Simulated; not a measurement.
# Electron bands of CdSe by PBEsol, RPBE and r²SCAN

Cadmoselite (CdSe) in the hexagonal space group P6₃mc, with a = 4.300 Å and c = 7.020 Å. The same cell and path were run with PBEsol, RPBE and r²SCAN. Each set has its zero at its own valence-band top.

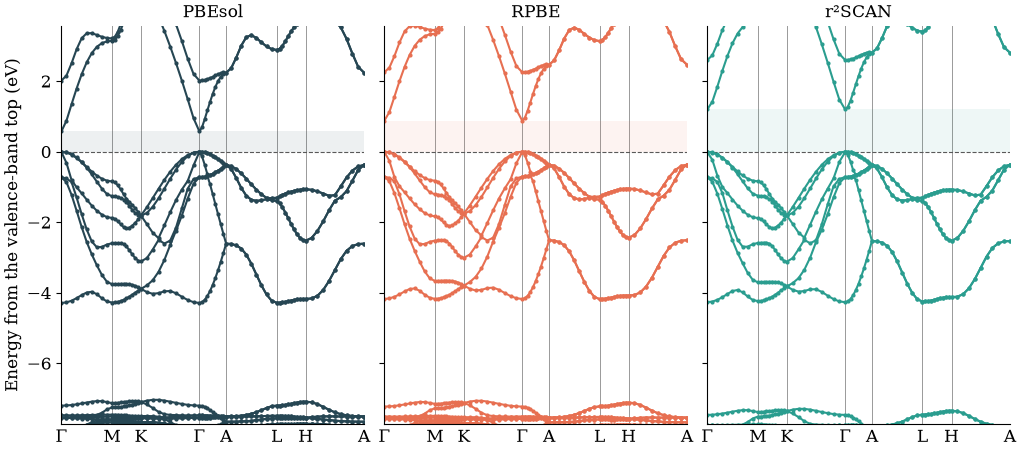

| functional | gap on the path (eV) | smallest vertical gap (eV) | valence top | conduction bottom |
| --- | --- | --- | --- | --- |
| PBEsol | 0.58 | 0.58 | Γ | Γ |
| RPBE | 0.88 | 0.88 | Γ | Γ |
| r²SCAN | 1.20 | 1.20 | Γ | Γ |

r²SCAN gives the widest gap on this path, 1.20 eV, and PBEsol the narrowest, 0.58 eV: 0.62 eV apart. Both band edges stay at the same points. The run leaves out spin–orbit coupling, which splits some of these bands by up to a few tenths of an eV.

Values given without a source come from calculations.

What the underlying runs cost (SCF, bands and DOS, CdSe, 4 atoms, k-mesh 6×6×4, dense mesh 12×12×6), all on 2 threads of Arm Neoverse V2, shared host:

| level | cutoff | wall time |
| --- | --- | --- |
| PBEsol | 420 eV | 33 s |
| r2SCAN | 500 eV | 60 s |
| RPBE | 420 eV | 32 s |
